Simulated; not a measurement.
# Energy loss in LiH

LiH, cubic, space group Fm3̄m (No. 225); a = 4.074 Å. The response was computed with r²SCAN, for independent particles, on a mesh of 12 × 12 × 12 k-points, with Gaussian lines of 0.25 eV full width, widened afterwards by a Gaussian of 0.60 eV.

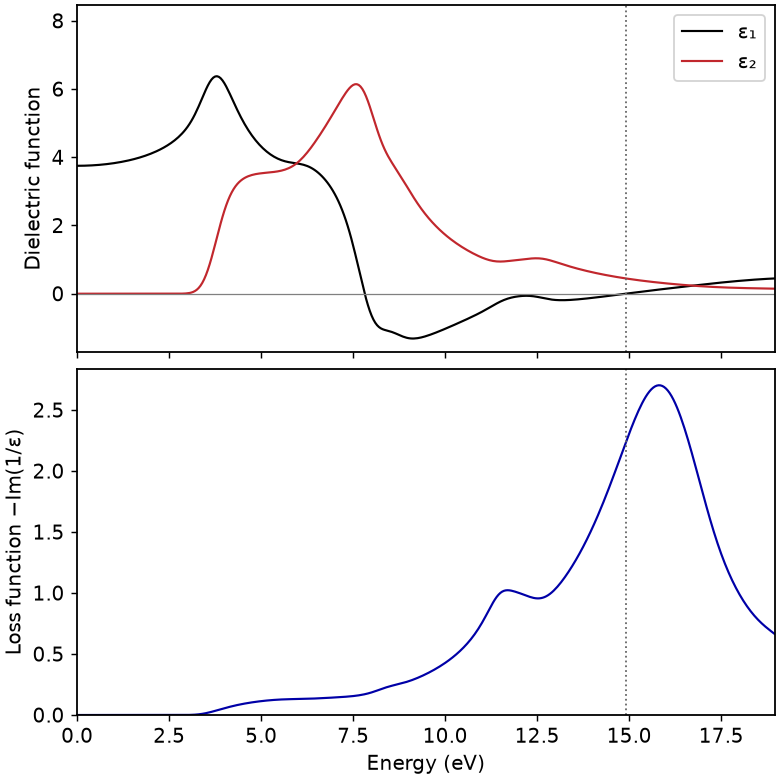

Up to 19 eV, where the spectrum ends, the loss function is highest at 15.8 eV. Close by, at 14.9 eV (dotted), ε₁ rises through zero while ε₂ has fallen to 0.45: the mark of a plasmon. As many free electrons as the outer s and p shells hold (2 in a cell of 16.9 Å³) would oscillate at 12.8 eV, 3.0 eV below the peak.

All this is for vanishing momentum transfer. Local fields are left out. r²SCAN's too small a gap and the missing excitons shift and reshape the losses of so wide-gap a crystal, those near the onset most.

Run time: 2.6 s on 4 threads of Arm Neoverse V1, shared host (SCF and optical response, r2SCAN, LiH, 2 atoms, k-mesh 9×9×9, cutoff 500 eV, dense mesh 12×12×12).
